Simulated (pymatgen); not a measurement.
# X-ray and neutron powder patterns of LiMg

LiMg in the tetragonal space group P4/mmm, a = 3.378 Å and c = 3.553 Å (computed by DFT). The two patterns below are simulations from the same structure, for Co Kα radiation (1.7903 Å) and neutrons of 1.494 Å (without magnetic scattering). The axis d doesn’t depend on the wavelength, so lines of the same planes stand at the same place.

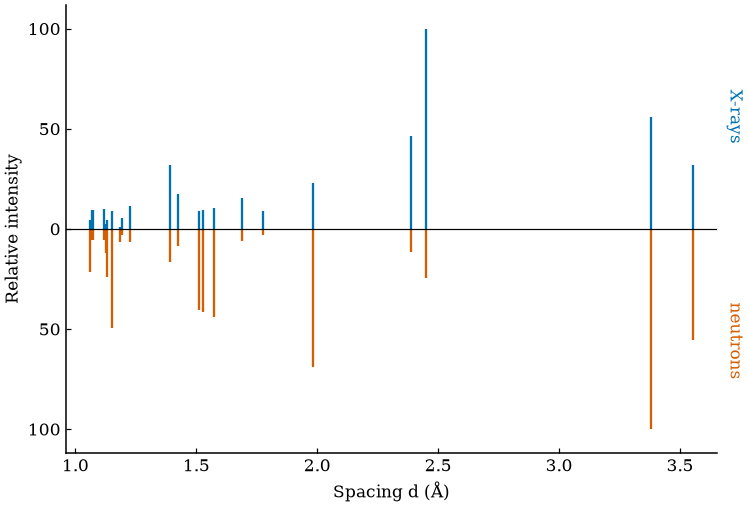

In the range that both cover, (101) (d = 2.448 Å) is the strongest line with X-rays and (100) (d = 3.378 Å) with neutrons. (111) goes from 23 % with X-rays to 69 % with neutrons. (101) goes from 100 % with X-rays to 24 % with neutrons. X-rays scatter from electrons, so Mg with 12 of them outweighs Li with 3, and the atoms' scattering falls off towards small d. Neutrons scatter from nuclei, without such a fall-off, and with scattering lengths that have nothing to do with the number of electrons: 5.4 fm for Mg and −1.9 fm for Li. The negative sign of Li means a phase opposite to that of the other nuclei. The X-ray pattern was computed with the atoms at rest, the neutron pattern with B factors of 0.5 to 0.7 Å². Both patterns are scaled to their strongest line in the range shown; lines under about 1 % are missing. The structure is taken as given: this run doesn't tell whether it is the form that the compound takes at room conditions.

Run times and hardware (pymatgen, LiMg), all on 1 thread of Arm Neoverse V1, shared host:

| run | wall time |
| --- | --- |
| X-ray powder pattern | 1.5 s |
| neutron powder pattern | 1.6 s |
